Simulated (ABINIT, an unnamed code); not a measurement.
## TlBr (Fm-3m): G0W0 on several meshes in ABINIT

How does the mesh move the gap of TlBr (Fm-3m)?

Program: ABINIT 10.8.3. Level of theory: LDA and many-body steps on it, plane waves. Results are calculated unless marked as measured.

### Step 1. The starting structure

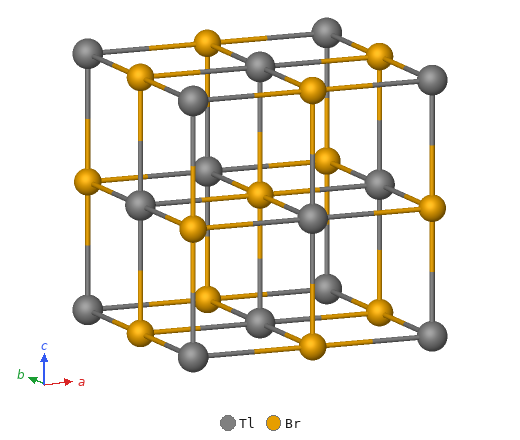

Start, viewed slightly off an axis; thallium grey, bromine orange. This picture shows the conventional cell, with its axes. Some periodic images of atoms are drawn too.

The cell and positions are those that the Materials Project relaxed with its own functionals (PBE, PBE+U or r2SCAN), kept fixed. This is not the form that TlBr usually takes at ambient conditions. Spin-orbit coupling is left out unless a step names it.

### Step 2. Empty states on the mesh, 4×4×4 mesh, 240 bands

This step: ABINIT 10.8.3; DFT, LDA, plane waves, norm-conserving pseudopotentials.

The sums over transitions need many empty states on a uniform mesh; this step solves for them.

The input, run.abi:

```
acell 3*1.0 Angstrom
rprim 
  0.000000000000 3.342041763500 3.342041763500
  3.342041763500 -0.000000000000 3.342041763500
  3.342041763500 3.342041763500 0.000000000000
ntypat 2
znucl 81 35
natom 2
typat 1 2
xred 
  0.000000000000 0.000000000000 0.000000000000
  0.500000000000 0.500000000000 0.500000000000
pp_dirpath "pseudos"
pseudos "Tl.upf, Br.upf"
ecut 27
ngkpt 4 4 4
nshiftk 1
shiftk 0 0 0
kptopt 1
chksymbreak 0
irdden 1
istwfk *1
nband 240
prtvol 0
optdriver 6
gwr_task "HDIAGO"
paral_kgb 0
occopt 1
indata_prefix "in"
outdata_prefix "out"
tmpdata_prefix "tmp"
```

The run is started by

```bash
$ OMP_NUM_THREADS=1 mpirun -n 4 abinit run.abi > log
```

The log of the run:

```text
.Version 10.8.3 of ABINIT. v10.8.2 released Aug 2026.

 Symmetries : space group Fm -3 m (#225); Bravais cF (face-center cubic)
[... echo of the input left out ...]
== DATASET  1 ==================================================================
-   mpi_nproc: 4, omp_nthreads: 1 (-1 if OMP is not activated)

--- !DatasetInfo
iteration_state: {dtset: 1, }
dimensions: {natom: 2, nkpt: 8, mband: 240, nsppol: 1, nspinor: 1, nspden: 1, mpw: 3389, }
cutoff_energies: {ecut:  27.0, pawecutdg:  -1.0, }
[...]
Direct band gap semiconductor
 Fundamental gap:     1.960 (eV)
   VBM:     0.887 (eV) at k: [ 5.0000E-01,  0.0000E+00,  0.0000E+00]
   CBM:     2.847 (eV) at k: [ 5.0000E-01,  0.0000E+00,  0.0000E+00]
 Direct gap:         1.960 (eV) at k: [ 5.0000E-01,  0.0000E+00,  0.0000E+00]

== END DATASET(S) ==============================================================
================================================================================

 -outvars: echo values of variables after computation  --------
           etotal      0.0000000000E+00
            nband         240
             nkpt           8
          spgroup         225
 [... the other variables as echoed above ...]

 Calculation completed.
```

Run time: 95 s. Hardware: 4 MPI ranks of Arm Neoverse N1, shared host; peak memory 2.7 GiB; 6.3 min of CPU time.

Numbers from this step:

```yaml
gap: 1.960 eV
k_of_the_valence_top: 0.5, 0, 0
k_of_the_conduction_bottom: 0.5, 0, 0
least_direct_gap: 1.960 eV
k_points_computed: 8
lowest_point_of_the_top_converged_band_above_the_valence_top: 113.2407 eV
```

On this mesh the gap is 1.960 eV.

The density comes from a self-consistent run that is not shown.

### Step 3. Screening, 4×4×4 mesh, 100 bands, screening to 141.5 eV

The RPA dielectric matrix is built and inverted for each q.

This step: RPA screening on LDA, plane waves, norm-conserving pseudopotentials.

Changes to run.abi since step 2:

```diff
@@ -20,10 +20,11 @@
 chksymbreak 0
-irdden 1
 istwfk *1
-nband 240
-prtvol 0
-optdriver 6
-gwr_task "HDIAGO"
-paral_kgb 0
 occopt 1
+irdwfk 1
+optdriver 3
+nband 100
+ecuteps 5.2
+inclvkb 2
+awtr 1
+symchi 1
 indata_prefix "in"
```

The log of the run:

```text
.Version 10.8.3 of ABINIT. v10.8.2 released Aug 2026.

 Symmetries : space group Fm -3 m (#225); Bravais cF (face-center cubic)
[... echo of the input left out ...]
== DATASET  1 ==================================================================
-   mpi_nproc: 4, omp_nthreads: 1 (-1 if OMP is not activated)

--- !DatasetInfo
iteration_state: {dtset: 1, }
dimensions: {natom: 2, nkpt: 8, mband: 100, nsppol: 1, nspinor: 1, nspden: 1, mpw: 3389, }
cutoff_energies: {ecut:  27.0, pawecutdg:  -1.0, }
electrons: {nelect:   2.00000000E+01, charge:   0.00000000E+00, occopt:   1.00000000E+00, tsmear:   1.00000000E-02, }

 SCREENING: Calculation of the susceptibility and dielectric matrices

 Based on a program developped by R.W. Godby, V. Olevano, G. Onida, and L. Reining.
 Incorporated in ABINIT by V. Olevano, G.-M. Rignanese, and M. Torrent.
.Using double precision arithmetic ; gwpc =  8

[... cell and pseudopotentials left out ...]
--------------------------------------------------------------------------------

 ==== K-mesh for the wavefunctions ====
 Number of points in the irreducible wedge :     8
[... list of points left out ...]
 Together with 48 symmetry operations and time-reversal symmetry
 yields    64 points in the full Brillouin Zone.

 ==== Q-mesh for the screening function ====
 Number of points in the irreducible wedge :     8
[... list of points left out ...]
 Together with 48 symmetry operations and time-reversal symmetry
 yields    64 points in the full Brillouin Zone.

 setmesh: FFT mesh size selected  =    30x   30x   30
          total number of points  =        27000

 vcoul_init : cutoff-mode = AUXILIARY_FUNCTION
 q-points for optical limit:   1
     1)      0.000010    0.000020    0.000030

- screening: taking advantage of time-reversal symmetry
- Maximum band index for partially occupied states nbvw = 10
- Remaining bands to be divided among processors   nbcw = 90
- Number of bands treated by each node ~22

 Number of electrons calculated from density =   20.0000; Expected =   20.0000
 average of density, n =  0.039698
 r_s =    1.8185
 omega_plasma =   19.2194 [eV]

 calculating chi0 at frequencies [eV] :
  1    0.000000E+00    0.000000E+00
  2    0.000000E+00    1.921939E+01

--------------------------------------------------------------------------------
  q-point number  1        q = ( 0.000000, 0.000000, 0.000000) [r.l.u.]
--------------------------------------------------------------------------------
[... chi0 elements left out ...]
 For q-point:  0.000010 0.000020 0.000030
  dielectric constant =   5.1709
  dielectric constant without local fields =   6.2737

  Average fulfillment of the sum rule on Im[epsilon] for q-point    1 :     87.34  [%]
[... wings left out ...]
  q-point number  2        q = ( 0.250000, 0.000000, 0.000000) [r.l.u.]
--------------------------------------------------------------------------------
[... chi0 elements left out ...]
  Average fulfillment of the sum rule on Im[epsilon] for q-point    2 :    114.53  [%]

 [... 6 further q-points ...]
```

Run time: 52 s. Hardware: 4 MPI ranks; peak memory 0.86 GiB.

This step gave:

| Item | Value |
| --- | --- |
| ε∞ with local fields, on this mesh, along the program's q direction | 5.171 |
| the same without local fields | 6.274 |
| plasma frequency | 19.22 eV |
| plane waves in the screening matrix | 283 |

Local fields lower ε∞ by 18 %.

### Step 4. 4×4×4

The self-energy is evaluated for the states that the input lists, and the levels follow from it, in one-shot runs by the linearised quasiparticle equation.

This step: G0W0 on LDA, plane waves, norm-conserving pseudopotentials.

Changes to run.abi since step 3:

```diff
@@ -23,8 +23,17 @@
 irdwfk 1
-optdriver 3
+optdriver 4
 nband 100
+gwcalctyp 0
+ecutsigx 27
+symsigma 1
+nkptgw 2
+kptgw 
+  0.5000000000 0.0000000000 0.0000000000
+  0.0000000000 0.0000000000 0.0000000000
+bdgw 
+  8 13
+  8 13
 ecuteps 5.2
-inclvkb 2
-awtr 1
-symchi 1
+irdscr 1
+ppmodel 1
 indata_prefix "in"
```

The log of the run:

```text
.Version 10.8.3 of ABINIT. v10.8.2 released Aug 2026.

 Symmetries : space group Fm -3 m (#225); Bravais cF (face-center cubic)
[... echo of the input left out ...]
== DATASET  1 ==================================================================
-   mpi_nproc: 4, omp_nthreads: 1 (-1 if OMP is not activated)

--- !DatasetInfo
iteration_state: {dtset: 1, }
dimensions: {natom: 2, nkpt: 8, mband: 100, nsppol: 1, nspinor: 1, nspden: 1, mpw: 3389, }
cutoff_energies: {ecut:  27.0, pawecutdg:  -1.0, }
electrons: {nelect:   2.00000000E+01, charge:   0.00000000E+00, occopt:   1.00000000E+00, tsmear:   1.00000000E-02, }

 SIGMA: Calculation of the GW corrections

 Based on a program developped by R.W. Godby, V. Olevano, G. Onida, and L. Reining.
 Incorporated in ABINIT by V. Olevano, G.-M. Rignanese, and M. Torrent.
.Using double precision arithmetic ; gwpc =  8

[... cell and pseudopotentials left out ...]
--------------------------------------------------------------------------------

 ==== K-mesh for the wavefunctions ====
 Number of points in the irreducible wedge :     8
[... list of points left out ...]
 Together with 48 symmetry operations and time-reversal symmetry
 yields    64 points in the full Brillouin Zone.

 ==== Q-mesh for screening function ====
 Number of points in the irreducible wedge :     8
[... list of points left out ...]
 Together with 48 symmetry operations and time-reversal symmetry
 yields    64 points in the full Brillouin Zone.

 vcoul_init : cutoff-mode = AUXILIARY_FUNCTION
 q-points for optical limit:   1
     1)      0.000010    0.000020    0.000030
 setmesh: FFT mesh size selected  =    45x   45x   45
          total number of points  =        91125

 Number of electrons calculated from density =   20.0000; Expected =   20.0000
 average of density, n =  0.039698
 r_s =    1.8185
 omega_plasma =   19.2194 [eV]

 === KS Band Gaps ===
  >>>> For spin  1
   Minimum direct gap =   1.9599 [eV], located at k-point      :   0.5000  0.0000  0.0000
   Fundamental gap    =   1.9599 [eV], Top of valence bands at :   0.5000  0.0000  0.0000
                                       Bottom of conduction at :   0.5000  0.0000  0.0000
 SIGMA fundamental parameters:
 PLASMON POLE MODEL  1
 number of plane-waves for SigmaX                 3383
 number of plane-waves for SigmaC and W            283
 number of plane-waves for wavefunctions          3383
 number of bands                                   100
 number of independent spin polarizations            1
 number of spinorial components                      1
 number of k-points in IBZ                           8
 number of q-points in IBZ                           8
 number of symmetry operations                      48
 number of k-points in BZ                           64
 number of q-points in BZ                           64
 number of frequencies for dSigma/dE                 9
 frequency step for dSigma/dE [eV]                0.25
 number of omega for Sigma on real axis              0
 max omega for Sigma on real axis  [eV]           0.00
 zcut for avoiding poles [eV]                     0.10

 EPSILON^-1 parameters (SCR file):
 dimension of the eps^-1 matrix on file            283
 dimension of the eps^-1 matrix used               283
 number of plane-waves for wavefunctions          3383
 number of bands                                   100
 number of q-points in IBZ                           8
 number of frequencies                               2
 number of real frequencies                          1
 number of imag frequencies                          1

 matrix elements of self-energy operator (all in [eV])

 Perturbative Calculation

--- !SelfEnergy_ee
iteration_state: {dtset: 1, }
kpoint     : [   0.500,    0.000,    0.000, ]
spin       : 1
KS_gap     :    1.960
QP_gap     :    3.291
Delta_QP_KS:    1.331
data: !SigmaeeData |
     Band     E0 <VxcDFT>   SigX SigC(E0)      Z dSigC/dE  Sig(E)    E-E0       E
        8  -0.517 -12.650 -16.233   2.548   0.777  -0.288 -13.454  -0.804  -1.321
        9  -0.517 -12.650 -16.233   2.548   0.777  -0.288 -13.454  -0.804  -1.321
       10   0.887 -13.283 -15.695   1.365   0.792  -0.262 -14.113  -0.829   0.057
       11   2.847  -8.207  -4.925  -2.673   0.824  -0.214  -7.705   0.502   3.348
       12   4.904  -9.237  -5.683  -2.786   0.817  -0.224  -8.610   0.628   5.531
       13   4.904  -9.237  -5.683  -2.786   0.817  -0.224  -8.610   0.628   5.531

--- !SelfEnergy_ee
iteration_state: {dtset: 1, }
kpoint     : [   0.000,    0.000,    0.000, ]
spin       : 1
KS_gap     :    7.607
QP_gap     :    9.197
Delta_QP_KS:    1.589
data: !SigmaeeData |
     Band     E0 <VxcDFT>   SigX SigC(E0)      Z dSigC/dE  Sig(E)    E-E0       E
[...]
11   6.931 -10.130  -6.056  -3.198   0.801  -0.248  -9.429   0.702   7.633
       12   6.931 -10.130  -6.056  -3.198   0.801  -0.248  -9.429   0.702   7.633
       13   6.931 -10.130  -6.056  -3.198   0.801  -0.248  -9.429   0.702   7.633

== END DATASET(S) ==============================================================
================================================================================

 -outvars: echo values of variables after computation  --------
           etotal      0.0000000000E+00
            nband         100
             nkpt           8
          spgroup         225
 [... the other variables as echoed above ...]

 Calculation completed.
```

It took 26 s on 4 MPI ranks; peak memory 0.93 GiB.

Numbers from this step:

* G0W0 gap on the points computed: 3.291 eV
* starting gap on the mesh: 1.960 eV
* k of the valence top: 0.5, 0, 0
* k of the conduction bottom: 0.5, 0, 0
* Z at the valence top: 0.792
* Z at the conduction bottom: 0.824
* least direct G0W0 gap on the computed points: 3.291 eV

The gap on the mesh goes from 1.96 eV to 3.29 eV, a correction of +1.33 eV.

### Step 5. Empty states on the mesh, 2×2×2 mesh, 108 bands

This step: DFT, LDA, plane waves, norm-conserving pseudopotentials.

Changes to run.abi since step 4:

```diff
@@ -15,3 +15,3 @@
 ecut 27
-ngkpt 4 4 4
+ngkpt 2 2 2
 nshiftk 1
@@ -20,20 +20,10 @@
 chksymbreak 0
+irdden 1
 istwfk *1
+nband 108
+prtvol 0
+optdriver 6
+gwr_task "HDIAGO"
+paral_kgb 0
 occopt 1
-irdwfk 1
-optdriver 4
-nband 100
-gwcalctyp 0
-ecutsigx 27
-symsigma 1
-nkptgw 2
-kptgw 
-  0.5000000000 0.0000000000 0.0000000000
-  0.0000000000 0.0000000000 0.0000000000
-bdgw 
-  8 13
-  8 13
-ecuteps 5.2
-irdscr 1
-ppmodel 1
 indata_prefix "in"
```

The log of the run:

```text
[banner, memory and clock lines left out]
.Version 10.8.3 of ABINIT. v10.8.2 released Aug 2026.

 Symmetries : space group Fm -3 m (#225); Bravais cF (face-center cubic)
[... echo of the input left out ...]
== DATASET  1 ==================================================================
-   mpi_nproc: 4, omp_nthreads: 1 (-1 if OMP is not activated)

--- !DatasetInfo
iteration_state: {dtset: 1, }
dimensions: {natom: 2, nkpt: 3, mband: 108, nsppol: 1, nspinor: 1, nspden: 1, mpw: 3383, }
cutoff_energies: {ecut:  27.0, pawecutdg:  -1.0, }
[...]
Integrated=    2.0000E+01

 === KS gaps after direct diagonalization ===
 Direct band gap semiconductor
 Fundamental gap:     1.960 (eV)
   VBM:     0.887 (eV) at k: [ 5.0000E-01,  0.0000E+00,  0.0000E+00]
   CBM:     2.847 (eV) at k: [ 5.0000E-01,  0.0000E+00,  0.0000E+00]
 Direct gap:         1.960 (eV) at k: [ 5.0000E-01,  0.0000E+00,  0.0000E+00]

== END DATASET(S) ==============================================================

 -outvars: echo values of variables after computation  --------
           etotal      0.0000000000E+00
            nband         108
             nkpt           3
          spgroup         225
 [... the other variables as echoed above ...]

 Calculation completed.
```

Wall time 48 s (4 MPI ranks); peak memory 2.4 GiB; 3.2 min of CPU time.

This step gave:

```
gap                                                           : 1.960 eV
k of the valence top                                          : 0.5, 0, 0
k of the conduction bottom                                    : 0.5, 0, 0
least direct gap                                              : 1.960 eV
k points computed                                             : 3
lowest point of the top converged band, above the valence top : 61.5611 eV
```

On this mesh the gap is 1.960 eV.

### Step 6. Screening, 2×2×2 mesh, 100 bands, screening to 141.5 eV

This step: RPA screening on LDA, plane waves, norm-conserving pseudopotentials.

Changes to run.abi since step 5:

```diff
@@ -20,10 +20,11 @@
 chksymbreak 0
-irdden 1
 istwfk *1
-nband 108
-prtvol 0
-optdriver 6
-gwr_task "HDIAGO"
-paral_kgb 0
 occopt 1
+irdwfk 1
+optdriver 3
+nband 100
+ecuteps 5.2
+inclvkb 2
+awtr 1
+symchi 1
 indata_prefix "in"
```

The log of the run:

```text
.Version 10.8.3 of ABINIT. v10.8.2 released Aug 2026.

 Symmetries : space group Fm -3 m (#225); Bravais cF (face-center cubic)
[... echo of the input left out ...]
== DATASET  1 ==================================================================
-   mpi_nproc: 4, omp_nthreads: 1 (-1 if OMP is not activated)

--- !DatasetInfo
iteration_state: {dtset: 1, }
dimensions: {natom: 2, nkpt: 3, mband: 100, nsppol: 1, nspinor: 1, nspden: 1, mpw: 3383, }
cutoff_energies: {ecut:  27.0, pawecutdg:  -1.0, }
electrons: {nelect:   2.00000000E+01, charge:   0.00000000E+00, occopt:   1.00000000E+00, tsmear:   1.00000000E-02, }

 SCREENING: Calculation of the susceptibility and dielectric matrices

 Based on a program developped by R.W. Godby, V. Olevano, G. Onida, and L. Reining.
 Incorporated in ABINIT by V. Olevano, G.-M. Rignanese, and M. Torrent.
.Using double precision arithmetic ; gwpc =  8

[... cell and pseudopotentials left out ...]
--------------------------------------------------------------------------------

 ==== K-mesh for the wavefunctions ====
 Number of points in the irreducible wedge :     3
[... list of points left out ...]
 Together with 48 symmetry operations and time-reversal symmetry
 yields     8 points in the full Brillouin Zone.

 ==== Q-mesh for the screening function ====
 Number of points in the irreducible wedge :     3
[... list of points left out ...]
 Together with 48 symmetry operations and time-reversal symmetry
 yields     8 points in the full Brillouin Zone.

 setmesh: FFT mesh size selected  =    30x   30x   30
          total number of points  =        27000

 vcoul_init : cutoff-mode = AUXILIARY_FUNCTION
 q-points for optical limit:   1
     1)      0.000010    0.000020    0.000030

- screening: taking advantage of time-reversal symmetry
- Maximum band index for partially occupied states nbvw = 10
- Remaining bands to be divided among processors   nbcw = 90
- Number of bands treated by each node ~22

 Number of electrons calculated from density =   20.0000; Expected =   20.0000
 average of density, n =  0.039698
 r_s =    1.8185
 omega_plasma =   19.2194 [eV]

 calculating chi0 at frequencies [eV] :
  1    0.000000E+00    0.000000E+00
  2    0.000000E+00    1.921939E+01

--------------------------------------------------------------------------------
  q-point number  1        q = ( 0.000000, 0.000000, 0.000000) [r.l.u.]
--------------------------------------------------------------------------------
[... chi0 elements left out ...]
 For q-point:  0.000010 0.000020 0.000030
  dielectric constant =   9.3999
  dielectric constant without local fields =  11.1859

  Average fulfillment of the sum rule on Im[epsilon] for q-point    1 :     87.34  [%]
[... wings left out ...]
  q-point number  2        q = ( 0.500000, 0.000000, 0.000000) [r.l.u.]
--------------------------------------------------------------------------------
[... chi0 elements left out ...]
  Average fulfillment of the sum rule on Im[epsilon] for q-point    2 :    103.26  [%]

 [... 1 further q-points ...]
```

It took 7 s on 4 MPI ranks; peak memory 0.53 GiB; 28 s of CPU time.

Numbers from this step:

```yaml
eps_infinity_with_local_fields_on_this_mesh_along_the_program_s_q_direction: 9.400
the_same_without_local_fields: 11.19
plasma_frequency: 19.22 eV
plane_waves_in_the_screening_matrix: 283
```

[end of part 1 of 2]

[Paths, hosts, dates, memory and timing lines, banners, echoed tables and standing remarks are left out of the program output.]

[Logs are printed without paths, hosts, clocks, repeated set-up lines and the standing remarks that a program may print on its own settings, such as how far it seeks lower states.]

[Runs of the session that timed out or met a known fault of the program may be left out.]

[Hosts, paths, dates, database ids (printed as entryN), source tags and the programs' standing remarks are cut or masked in the printed files.]

[G0W0 gaps are taken among the corrected bands and points alone; a level outside them can change the order at an edge.]

[Where the unnamed code stands beside ABINIT at settings called matched, ABINIT's density can come from a denser mesh and the files from another edition; pairs whose starting gaps differed by over 0.03 eV were left out, so agreement reads better than it is.]
